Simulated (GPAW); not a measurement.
## Cost against accuracy in the optics of BiSe

Settings are changed, step by step, from a base run on BiSe.

Main program and level: GPAW 26.7.0; DFT, RPBE, plane-wave PAW (GPAW data sets), scalar-relativistic, RPA, optical limit.

## (1) Set-up

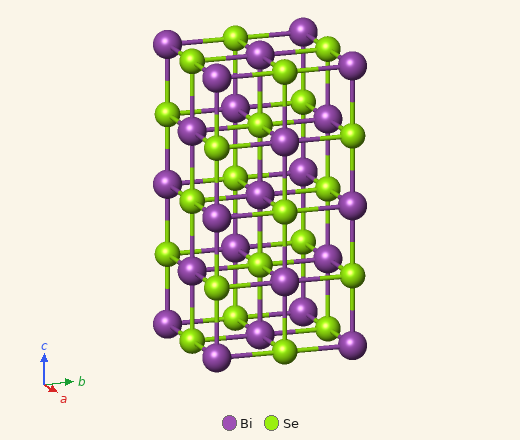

The starting structure, seen slightly off an axis (bismuth purple, selenium green). 1×1×2 cells are drawn. This picture shows the conventional cell, with its axes. Some periodic images of atoms are drawn too.

As a file:

```xyz
2
Lattice="0.0000 2.9950 2.9950 2.9950 0.0000 2.9950 2.9950 2.9950 0.0000" Properties=species:S:1:pos:R:3 pbc="T T T"
Bi    0.0000    0.0000    0.0000
Se    2.9950    2.9950    2.9950
```

## (2) Bands for the response

At the fixed density, many empty bands are solved on the mesh of the response, since the spectrum sums over them.

This step: DFT, RPBE, plane-wave PAW (GPAW data sets), scalar-relativistic, bands at fixed density (GPAW 26.7.0).

Input file nscf.py:

```python
from ase.dft.bandgap import bandgap
from gpaw import GPAW, FermiDirac

calc = GPAW('gs.gpw').fixed_density(kpts={'size': (12, 12, 12), 'gamma': True}, nbands=31, convergence={'bands': 25},
                                    occupations=FermiDirac(0.05), txt='nscf.txt')
print('gap (eV)', bandgap(calc, output=None)[0])
print('direct gap (eV)', bandgap(calc, direct=True, output=None)[0])
calc.write('full.gpw', mode='all')
```

Command:

```sh
$ OMP_NUM_THREADS=1 python nscf.py
```

Numbers of over 12 decimals in the logs are rounded to 6 here.

Output:

```text
Diagonalizing LCAO Hamiltonian
Converting LCAO to pw mode
convergence criteria:
- Maximum integral of absolute [eigenst]ate change: 4e-08 eV^2 / valence electron
maximum number of iterations: 150

SCF iterations
|iter     |      energy | eigst |  dens |
|iter:   1||             | +2.79 |       |
|iter:   2||             | +1.06 |       |
|iter:   3||             | -0.93 |       |
[...]
|iter:   7||             | -6.25 |       |
|iter:   8||             | -7.32 |       |
|iter:   9||             | -8.14c|       |
SCF steps: 9
  __  _  _
 | _ |_)|_||  |
 |__||  | ||/\| - 26.7.0

Versions:
  Python: 3.12.14
  ASE:    3.29.0
  Numpy:  2.5.5
  Scipy:  1.18.1
  Libxc:  7.0.0

Input parameters:
  mode=PW(ecut=450.000000),
  convergence={'bands': 25},
  gpts=array([21, 21, 21]),
  kpts=MonkhorstPack(size=(12, 12, 12), gamma=True),
  maxiter=150,
  nbands=31,
  occupations=Occupations(name='fermi-dirac', width=0.05, fixmagmom=False),
  parallel={},
  xc=XC(name='RPBE')

--- standard output ---
gap (eV) 0.0
direct gap (eV) 0.0
```

It took 41 s on 1 thread of Arm Neoverse V2, shared host; peak memory 0.2 GiB.

## (3) Dielectric function, RPA

Transitions between filled and empty bands, summed over the zone, give the optical response, so mesh, band count and broadening shape it.

The induced potential is part of this response.

This step: DFT, RPBE, plane-wave PAW (GPAW data sets), scalar-relativistic, RPA, optical limit (GPAW 26.7.0).

Input file df.py:

```python
from gpaw.response.df import DielectricFunction

df = DielectricFunction('full.gpw', frequencies={'type': 'nonlinear', 'domega0': 0.03, 'omega2': 8},
                        ecut=30,
                        eta=0.15,
                        nbands=25,
                        rate=0.05,
                        txt='df.txt')
for direction in ['x']:
    df.get_dielectric_function(xc='RPA', direction=direction, filename=f'df_{direction}.csv')
```

Command:

```sh
$ OMP_NUM_THREADS=1 python df.py
```

Output:

```text
Using integrator: PointIntegrator
NonLinearFrequencyDescriptor(from 0.000 to 44.848 eV, 451 points)
Nonperiodic BCs:  [False False False]
Using integrator: PointIntegrator
NonLinearFrequencyDescriptor(from 0.000 to 44.848 eV, 451 points)
Nonperiodic BCs:  [False False False]
Using integrator: PointIntegrator

Calculating chi0 body with:
    Ground state adapter containing:
    Number of spins: 1
    Number of kpoints: 1728
    Number of irreducible kpoints: 72
    Number of completely occupied states: 10
    Number of partially occupied states: 13

[...]
Integral kind: spectral function wings

Calculating drude chi0 with:
    Number of frequency points:451
    Plasma frequency decay rate: 0.05 eV

    Ground state adapter containing:
    Number of spins: 1
    Number of kpoints: 1728
    Number of irreducible kpoints: 72
    Number of completely occupied states: 10
    Number of partially occupied states: 13

Symmetries of q_c:
    Direct symmetries (Uq -> q): 48
    Indirect symmetries (TUq -> q): 0
In total 48 allowed symmetries.

72 groups of equivalent kpoints. 95.833333% reduction.

Integral kind: intraband
Plasma frequency:
[[5.8-0.j 0. -0.j 0. -0.j]
 [0. -0.j 5.8-0.j 0. +0.j]
 [0. -0.j 0. +0.j 5.8-0.j]]
```

Run time: 10 s. Hardware: 1 thread; peak memory 0.23 GiB.

Sum at mesh points, not converged in k. Table of Im ε, E ∥ x by photon energy; read off at these points:

```tsv
photon energy (eV)	Im ε, E ∥ x
1	31.8
2	6.33
3	11.1
4	4.29
5	2.24
6	2.06
7	2.69
8	3.93
9	2.47
10	1.41
11	1.25
12	1.12
13	1.03
14	0.800
15	0.725
16	0.480
17	0.415
```

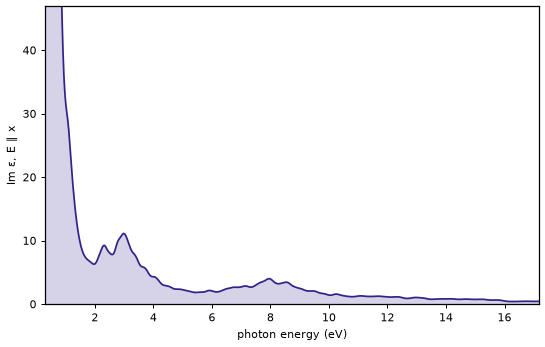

Im ε, E ∥ x against photon energy.

## (4) Carrier damping, 0.4 eV

The carriers' scattering rate is a typed number in the Drude term.

df.py, as its differences from that of step 3:

```diff
@@ -6,3 +6,3 @@
                         nbands=25,
-                        rate=0.05,
+                        rate=0.4,
                         txt='df.txt')
```

Command:

```sh
$ OMP_NUM_THREADS=1 python df.py
```

Output:

```text
Using integrator: PointIntegrator
NonLinearFrequencyDescriptor(from 0.000 to 44.848 eV, 451 points)
Nonperiodic BCs:  [False False False]
Using integrator: PointIntegrator
NonLinearFrequencyDescriptor(from 0.000 to 44.848 eV, 451 points)
Nonperiodic BCs:  [False False False]
Using integrator: PointIntegrator

Calculating chi0 body with:
    Ground state adapter containing:
    Number of spins: 1
    Number of kpoints: 1728
    Number of irreducible kpoints: 72
    Number of completely occupied states: 10
    Number of partially occupied states: 13

[...]
Integral kind: spectral function wings

Calculating drude chi0 with:
    Number of frequency points:451
    Plasma frequency decay rate: 0.4 eV

    Ground state adapter containing:
    Number of spins: 1
    Number of kpoints: 1728
    Number of irreducible kpoints: 72
    Number of completely occupied states: 10
    Number of partially occupied states: 13

Symmetries of q_c:
    Direct symmetries (Uq -> q): 48
    Indirect symmetries (TUq -> q): 0
In total 48 allowed symmetries.

72 groups of equivalent kpoints. 95.833333% reduction.

Integral kind: intraband
Plasma frequency:
[[5.8-0.j 0. -0.j 0. -0.j]
 [0. -0.j 5.8-0.j 0. +0.j]
 [0. -0.j 0. +0.j 5.8-0.j]]
```

It took 9.9 s on 1 thread; peak memory 0.23 GiB.

The runs together. The Im ε by photon energy; read off at these points:

```tsv
photon energy (eV)	base run	carrier damping, 0.4 eV
2	6.33	9.03
4	4.29	4.65
6	2.06	2.17
8	3.93	3.97
10	1.41	1.43
12	1.12	1.13
14	0.800	0.809
16	0.480	0.485
```

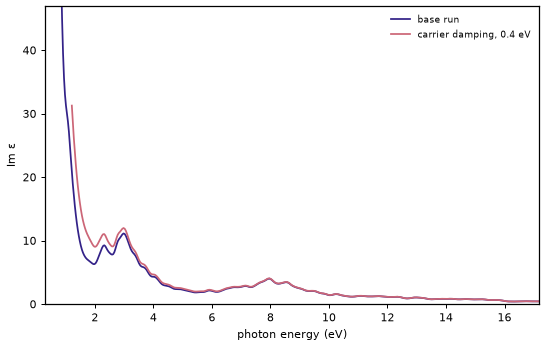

Im ε against photon energy.

## (5) Fewer bands

Transitions reach only as high as the empty bands summed, and the bands left out also lower the static response.

df.py, as its differences from that of step 4:

```diff
@@ -5,4 +5,4 @@
                         eta=0.15,
-                        nbands=25,
-                        rate=0.4,
+                        nbands=15,
+                        rate=0.05,
                         txt='df.txt')
```

Command:

```sh
$ OMP_NUM_THREADS=1 python df.py
```

Output:

```text
Using integrator: PointIntegrator
NonLinearFrequencyDescriptor(from 0.000 to 33.871 eV, 411 points)
Nonperiodic BCs:  [False False False]
Using integrator: PointIntegrator
NonLinearFrequencyDescriptor(from 0.000 to 33.871 eV, 411 points)
Nonperiodic BCs:  [False False False]
Using integrator: PointIntegrator

Calculating chi0 body with:
    Ground state adapter containing:
    Number of spins: 1
    Number of kpoints: 1728
    Number of irreducible kpoints: 72
    Number of completely occupied states: 10
    Number of partially occupied states: 13

[...]
Integral kind: spectral function wings

Calculating drude chi0 with:
    Number of frequency points:411
    Plasma frequency decay rate: 0.05 eV

    Ground state adapter containing:
    Number of spins: 1
    Number of kpoints: 1728
    Number of irreducible kpoints: 72
    Number of completely occupied states: 10
    Number of partially occupied states: 13

Symmetries of q_c:
    Direct symmetries (Uq -> q): 48
    Indirect symmetries (TUq -> q): 0
In total 48 allowed symmetries.

72 groups of equivalent kpoints. 95.833333% reduction.

Integral kind: intraband
Plasma frequency:
[[5.8-0.j 0. -0.j 0. -0.j]
 [0. -0.j 5.8-0.j 0. +0.j]
 [0. -0.j 0. +0.j 5.8-0.j]]
```

The job ended after 6.5 s (1 thread; peak memory 0.23 GiB).

The runs together. Table of Im ε by photon energy; read off at these points:

```tsv
photon energy (eV)	base run	fewer bands
1	31.8	31.7
2	6.33	6.32
3	11.1	11.0
4	4.29	4.36
5	2.24	2.31
6	2.06	-
7	2.69	-
8	3.93	-
9	2.47	-
10	1.41	-
11	1.25	-
12	1.12	-
13	1.03	-
14	0.800	-
15	0.725	-
16	0.480	-
17	0.415	-
```

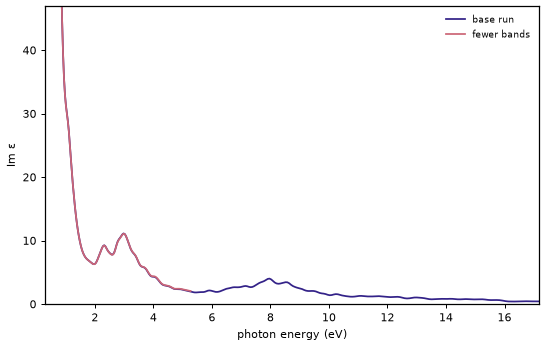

Im ε against photon energy.

## (6) Coarser mesh, 8×8×8

The spectrum is a sum over the zone, so the mesh is the first thing to converge.

This step: DFT, RPBE, plane-wave PAW (GPAW data sets), scalar-relativistic, bands at fixed density (GPAW 26.7.0).

nscf.py, as its differences from that of step 2:

```diff
@@ -3,3 +3,3 @@
 
-calc = GPAW('gs.gpw').fixed_density(kpts={'size': (12, 12, 12), 'gamma': True}, nbands=31, convergence={'bands': 25},
+calc = GPAW('gs.gpw').fixed_density(kpts={'size': (8, 8, 8), 'gamma': True}, nbands=31, convergence={'bands': 25},
                                     occupations=FermiDirac(0.05), txt='nscf.txt')
```

Command:

```sh
$ OMP_NUM_THREADS=1 python nscf.py
```

Output:

```text
Diagonalizing LCAO Hamiltonian
Converting LCAO to pw mode
convergence criteria:
- Maximum integral of absolute [eigenst]ate change: 4e-08 eV^2 / valence electron
maximum number of iterations: 150

SCF iterations
|iter     |      energy | eigst |  dens |
|iter:   1||             | +2.79 |       |
|iter:   2||             | +1.07 |       |
|iter:   3||             | -0.95 |       |
|iter:   4||             | -2.39 |       |
|iter:   5||             | -3.84 |       |
|iter:   6||             | -5.03 |       |
|iter:   7||             | -6.50 |       |
|iter:   8||             | -7.47c|       |
SCF steps: 8
  __  _  _
 | _ |_)|_||  |
 |__||  | ||/\| - 26.7.0

Versions:
  Python: 3.12.14
  ASE:    3.29.0
  Numpy:  2.5.5
  Scipy:  1.18.1
  Libxc:  7.0.0

Input parameters:
  mode=PW(ecut=450.000000),
  convergence={'bands': 25},
  gpts=array([21, 21, 21]),
  kpts=MonkhorstPack(size=(8, 8, 8), gamma=True),
  maxiter=150,
  nbands=31,
  occupations=Occupations(name='fermi-dirac', width=0.05, fixmagmom=False),
  parallel={},
  xc=XC(name='RPBE')

--- standard output ---
gap (eV) 0.0
direct gap (eV) 0.0
```

Elapsed: 17 s, on 1 thread; peak memory 0.16 GiB.

## (7) Dielectric function on the coarser mesh, 8×8×8

This step: DFT, RPBE, plane-wave PAW (GPAW data sets), scalar-relativistic, RPA, optical limit (GPAW 26.7.0).

df.py, as its differences from that of step 5:

```diff
@@ -5,3 +5,3 @@
                         eta=0.15,
-                        nbands=15,
+                        nbands=25,
                         rate=0.05,
```

Command:

```sh
$ OMP_NUM_THREADS=1 python df.py
```

Output:

```text
Using integrator: PointIntegrator
NonLinearFrequencyDescriptor(from 0.000 to 44.848 eV, 451 points)
Nonperiodic BCs:  [False False False]
Using integrator: PointIntegrator
NonLinearFrequencyDescriptor(from 0.000 to 44.848 eV, 451 points)
Nonperiodic BCs:  [False False False]
Using integrator: PointIntegrator

Calculating chi0 body with:
    Ground state adapter containing:
    Number of spins: 1
    Number of kpoints: 512
    Number of irreducible kpoints: 29
    Number of completely occupied states: 10
    Number of partially occupied states: 13

[...]
Integral kind: spectral function wings

Calculating drude chi0 with:
    Number of frequency points:451
    Plasma frequency decay rate: 0.05 eV

    Ground state adapter containing:
    Number of spins: 1
    Number of kpoints: 512
    Number of irreducible kpoints: 29
    Number of completely occupied states: 10
    Number of partially occupied states: 13

Symmetries of q_c:
    Direct symmetries (Uq -> q): 48
    Indirect symmetries (TUq -> q): 0
In total 48 allowed symmetries.

29 groups of equivalent kpoints. 94.3359375% reduction.

Integral kind: intraband
Plasma frequency:
[[7.62-0.j 0.  -0.j 0.  -0.j]
 [0.  -0.j 7.62-0.j 0.  -0.j]
 [0.  -0.j 0.  -0.j 7.62-0.j]]
```

Elapsed: 5.1 s, on 1 thread; peak memory 0.22 GiB.

The sum runs over mesh points 0.23 Å⁻¹ apart with no interpolation, so peaks are partly noise of the mesh, and the Drude plasma energy, a sum over the Fermi surface, isn't converged.

The runs together. Im ε against photon energy; read off at these points:

```tsv
photon energy (eV)	base run	dielectric function on the coarser mesh, 8×8×8
2	6.33	8.52
4	4.29	4.94
6	2.06	2.16
8	3.93	4.25
10	1.41	1.39
12	1.12	1.14
14	0.800	0.801
16	0.480	0.513
```

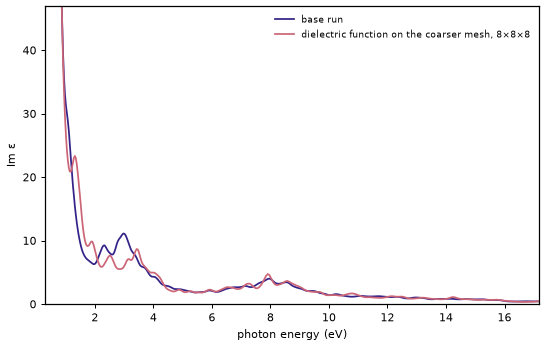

Im ε, plotted against photon energy.

## (8) Summary of results

What this shows: The carriers' damping of 0.05 eV is typed, not computed; it shapes the response at the lowest energies. Spin-orbit coupling is left out although heavy atoms are present. The curves end at 17 eV, about where the summed bands run out. GPAW's carrier term has the form −ωp²/(ω + i·rate)², which damps like twice the rate and fails at low energy, so the curves leave the lowest energies out. In the base run the sum runs over mesh points 0.15 Å⁻¹ apart with no interpolation, so peaks are partly noise of the mesh, and the Drude plasma energy, a sum over the Fermi surface, isn't converged.

[Machine, clock and banner lines and Python warnings are left out of the logs.]

[Logs are printed without paths, hosts, clocks, repeated set-up lines and the standing remarks that a program may print on its own settings, such as how far it seeks lower states.]

[Hosts, paths, dates, database ids (printed as entryN), source tags and the programs' standing remarks are cut or masked in the printed files.]
